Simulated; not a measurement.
Single-point calculation, with input and output: ZnNi

ZnNi (Pm-3m, 2 atoms in the cell), computed with DFT LDA, scalar-relativistic, plane waves, PAW, no spin polarisation.

The structure derives from an entry of the Crystallography Open Database. It belongs to a series of runs on one base structure; here: no spin polarisation.

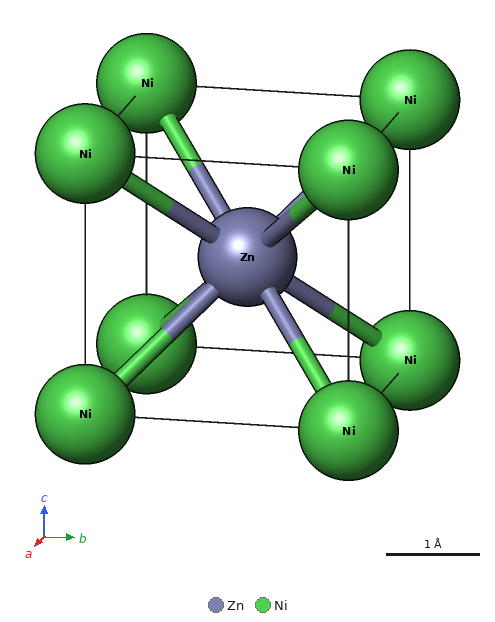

**Figure 1.** The structure as given in the input (ball-and-stick view of the cell of the calculation, seen slightly off an axis). Near neighbours in the crystal (not all of them lie inside the picture): Zn has 8 Ni at 2.52 Å; Ni has 8 Zn at 2.52 Å.

Input file:
```yaml
crystal:
  lattice:
    - [2.9082996487, 0.0, 0.0]
    - [0.0, 2.9082996487, 0.0]
    - [0.0, 0.0, 2.9082996487]
  atoms:
    - { symbol: Zn, position: [0.5, 0.5, 0.5] }
    - { symbol: Ni, position: [0.0, 0.0, 0.0] }
basis:
  ecutwfc: 420
  ecutrho_ratio: 4
kpoints:
  mp_grid: { grid: [12, 12, 12] }
hamiltonian:
  xc: lda
scf:
  occupations: { method: gaussian, width: 0.05 }
output:
  forces: true
  stress: true
  eigenvalues: true
```

Machine: 4 threads of Intel Xeon @ 2.50GHz (Skylake/Cascade Lake), 189 GiB of memory available, shared host.

Command:
```bash
dft run input.yaml --threads 4 --pin off --max-ram 9216MiB --backend cpu --events-out ev --progress --plain --runs-dir out
```

The program's output:
```
Engine: dft, x86_64-unknown-linux-gnu
Pseudopotentials: kind: paw
Pseudopotential: Zn, paw, valence charge 12, recommended cutoff 420 eV (normal), Zn.paw
Pseudopotential: Ni, paw, valence charge 18, recommended cutoff 420 eV (normal), Ni.paw
Functional definition: SPW92
  exchange = slater_x
  correlation = pw_c
Crystal: 2 atoms, lattice volume = 24.599 Å³
Basis set: ecut = 420 eV, 461 PW (Γ)
Bands: 19, of which v1, the nominal top of the filled ones, is band 15 counted from 1 (14 counted from 0)
Symmetry: 48 space group operations
Space group: Pm-3m (ITA 221), of the structure as read, at distance tolerance 2.9e-5 Å
k-points: 84 of 1728
Non-local potential: Zn, projectors of the file, l = 0: 2, l = 1: 2, l = 2: 3, l = 3: 1
Non-local potential: Ni, projectors of the file, l = 0: 3, l = 1: 2, l = 2: 3, l = 3: 1
PAW form: soft (Blöchl's): semilocal exchange-correlation on the pseudo side does not see the compensation charge
PAW frozen core: Zn, regenerated for the run's functional, and the local potential with it (the file was generated under x = pbe(κ = 0.804, μ = 0.2195149727645171), c = pbe(β = 0.06672455060314922))
PAW frozen core: Ni, regenerated for the run's functional, and the local potential with it (the file was generated under x = pbe(κ = 0.804, μ = 0.2195149727645171), c = pbe(β = 0.06672455060314922))
PAW one-centre angular grid: Zn, 590 points (default); XC on 64 Gauss nodes
PAW one-centre angular grid: Ni, 590 points (default); XC on 64 Gauss nodes
Initial density: superposition of atomic densities (neutral atoms: chi_scale 0, normalization atom), corrected by the library's trained network
Initial wavefunctions: pseudopotential atomic-orbital guess
Functional: x = slater, c = lda
SCF iter   1: F=—  HF=-9020.078643 eV  |F-HF|=—  |Δ(HF+E_count)|=         —  Δρ=2.43e-2  dr2=8.03e-2  ethr=1.77e-3  ⟨swp⟩=5.1  Hψ=7026  notcnv=0
preconditioner: auto → none  [metal: Δε(μ)=0.024 eV  Ē_g=11.062 eV  σ=0.050 eV  W_gap=0.26  n_scr=6 (ndim 8)  ℏωp=35.1 eV  f_vac=0.000  D(μ)=0.85/eV (n_scr^D=6)  sad-step TF]
SCF iter   2: F=—  HF=-9020.070116 eV  |F-HF|=—  |Δ(HF+E_count)|=   8.53e-3  Δρ=1.06e-2  dr2=1.76e-2  ethr=2.68e-4  ⟨swp⟩=2.0  Hψ=2581  notcnv=0  defer=12
SCF iter   3: F=—  HF=-9020.068429 eV  |F-HF|=—  |Δ(HF+E_count)|=   1.69e-3  Δρ=2.06e-3  dr2=4.88e-4  ethr=5.85e-5  ⟨swp⟩=2.0  Hψ=1948  notcnv=0  defer=12
SCF iter   4: F=—  HF=-9020.068210 eV  |F-HF|=—  |Δ(HF+E_count)|=   2.20e-4  Δρ=5.26e-4  dr2=3.84e-5  ethr=1.63e-6  ⟨swp⟩=2.0  Hψ=2398  notcnv=0  defer=12
SCF iter   5: F=—  HF=-9020.068191 eV  |F-HF|=—  |Δ(HF+E_count)|=   1.90e-5  Δρ=9.76e-5  dr2=6.21e-7  ethr=1.28e-7  ⟨swp⟩=2.0  Hψ=2224  notcnv=0  defer=12
SCF iter   6: F=-9020.068190 eV  HF=-9020.068190 eV  |F-HF|=4.73e-9  |Δ(HF+E_count)|=   2.97e-7  Δρ=1.40e-5  dr2=1.73e-8  ethr=3.33e-10  ⟨swp⟩=6.5  Hψ=8125  notcnv=0
SCF 1 converged in 6 iterations: F = -9020.068190 eV  dr2 = 1.73e-8
  greatest PAW one-centre occupation: 1.002 electrons in one spin orbital (limit 2), on the Ni atom at site 1 (counted from 0), in its partial waves of l = 1
SCF converged after 6 iterations
Free energy (F): -9020.068190 eV
Harris-Foulkes:  -9020.068190 eV  (|F-HF|=4.73e-9)
Internal energy: -9020.066984 eV  (E = F + TS)
E sigma→0 (E₀):  -9020.067587 eV
Entropy (-TS):   -0.001206 eV (-0.603 meV/atom)
Fermi energy:    14.274405 eV
--- Per-component energies (eV) ---
  E_band       = -252.650070
  E_kinetic    = 416.903519
  E_local      = -5182.823020  (includes V_loc(G=0)·N_el)
  E_nonlocal   = 1256.557016
  E_hartree    = 2173.638044
  E_xc         = -220.648554
  E_vxc        = -163.636122  (∫ρ·V_xc dr)
  E_paw        = -3320.788282  (= ΣΔE_a)
  E_vpaw       = -926.922254  (= ΣTr[D̂ρ^β])
  E_aug_tail   = 0.000015  (compensation charges beyond the density's cutoff)
  E_ewald      = -4144.896984
  E_core_change = 1.991262  (= ΣΔE_core)
  E_smearing   = -0.001206  (= −TS)
  E_closure    = 0.000000  (closes the sum)
  Σ components = -9020.068190   (vs F -9020.068190, Δ=0.00e0)
--- Forces (eV/Å), atoms counted from 1 ---
  atom   1  Zn     0.00000000     0.00000000     0.00000000
  atom   2  Ni    -0.00000000     0.00000000     0.00000000
  max |Σ_I F_I| component: 6.84e-30 eV/Å
--- Stress (GPa, compression-positive) ---
      -15.847218      -0.000000       0.000000
        0.000000     -15.847218       0.000000
        0.000000       0.000000     -15.847218
  P = ⅓ Tr σ = -15.8472 GPa (-158.472 kbar)
--- Band table (eV; the first three rows and the last of 84) ---
  k-point 0: bands = ["-87.7775", "-48.6092", "-48.6092", "-48.6092", "4.3118", "6.7302", "6.7302", "7.4700", "7.4700", "7.4700", "12.1530", "12.1530", "13.3726", "13.3726", "13.3726", "21.2925", "21.2925", "21.2925", "26.8187"]
  k-point 1: bands = ["-87.7774", "-48.6106", "-48.6091", "-48.6091", "4.4414", "6.7451", "6.7595", "7.4578", "7.4578", "7.4754", "12.1464", "12.1604", "13.3125", "13.3125", "13.3675", "20.2274", "21.5056", "21.5056", "26.8727"]
  k-point 2: bands = ["-87.7771", "-48.6144", "-48.6088", "-48.6088", "4.8232", "6.7862", "6.8453", "7.4246", "7.4246", "7.4903", "12.1283", "12.1568", "13.1575", "13.1575", "13.3537", "18.2480", "22.1184", "22.1184", "27.0361"]
  k-point 83: bands = ["-87.7737", "-48.6261", "-48.6261", "-48.6261", "6.8577", "6.8577", "6.8577", "7.7941", "7.7941", "11.1544", "11.1544", "11.1544", "13.6902", "13.6902", "18.6377", "19.5951", "19.5951", "19.5951", "20.1113"]
```

Results in brief:

- outcome: converged
- space group (tolerance 0.01 Å): Pm-3m (221)
- electrons treated: 30
- free energy: −9020.0682 eV
- Fermi energy: 14.274 eV
- gap on the k-point mesh: none (metallic)
- pressure: −15.85 GPa
- largest force (length of the vector): under 0.001 eV/Å
- wall time: 3.2 s (CPU time 4.9 s)
- peak memory: 0.36 GiB

The run has no spin polarisation, so a magnetic state may lie lower. The cell is under a tension of 15.8 GPa at this level, so it is not at its equilibrium volume.
